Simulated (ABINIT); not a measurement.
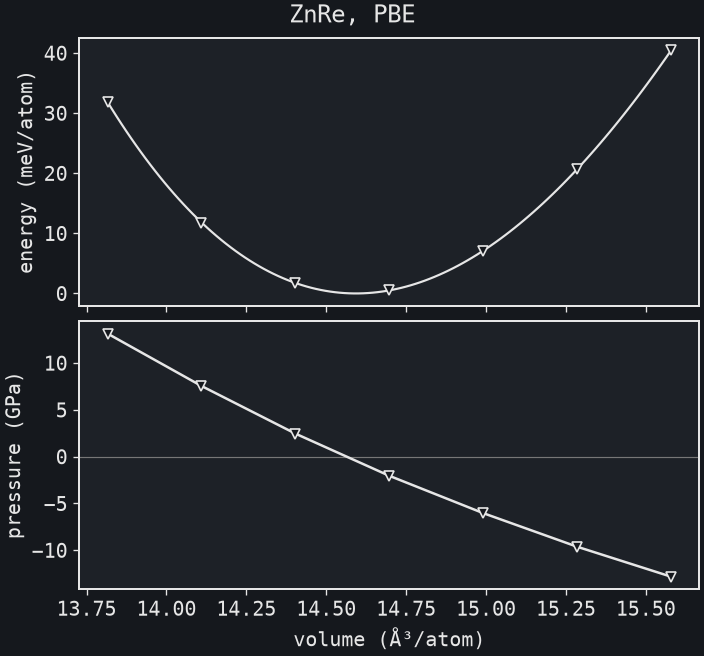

The plot gives the computed energy and pressure against volume for ZnRe, space group P-6m2 (No. 187).

Cell as given: a = 2.748 Å, b = 2.748 Å, c = 4.494 Å, α = 90.00°, β = 90.00°, γ = 120.00°; 2 atoms.

How it was computed, with ABINIT 10.8.3: plane-wave DFT, no spin polarisation; energies at scaled volumes of the given cell, shape and fractions fixed, counted from the fit's minimum, third-order Birch-Murnaghan fit. Level: PBE.

```json
{"setting": "k mesh", "value": "11×11×6"}
{"setting": "occupations", "value": "Fermi–Dirac"}
{"setting": "smearing width", "value": "0.05 eV"}
{"setting": "potentials", "value": "JTH PAW PBE v2.0"}
{"setting": "wave cutoff", "value": "598.7 eV"}
{"setting": "program settings", "value": "ecut fine grid 1197.3 eV"}
```

Q: Give the fitted equation-of-state parameters.

A: A third-order Birch–Murnaghan fit gives V0 = 14.59 Å³/atom, B0 = 221 GPa and B′ = 4.9.

Q: How does the pressure vary with volume?

A: It falls from 13.15 GPa at volume 13.82 Å³/atom to −12.83 GPa at 15.58 Å³/atom, and changes sign near 14.56 Å³/atom.

Limits of the calculation: pressures at fixed basis lie under the slope of the energies; shape and atomic fractions are frozen while scaling, which makes layered, chain and framework solids too stiff.

The PBE equation of state behind this (2 atoms in its input) took 5.3 min of wall time on one thread of Arm Neoverse V2. Launch command: `abinit run.abi > log 2>&1`. The host was shared, so the time is rough.
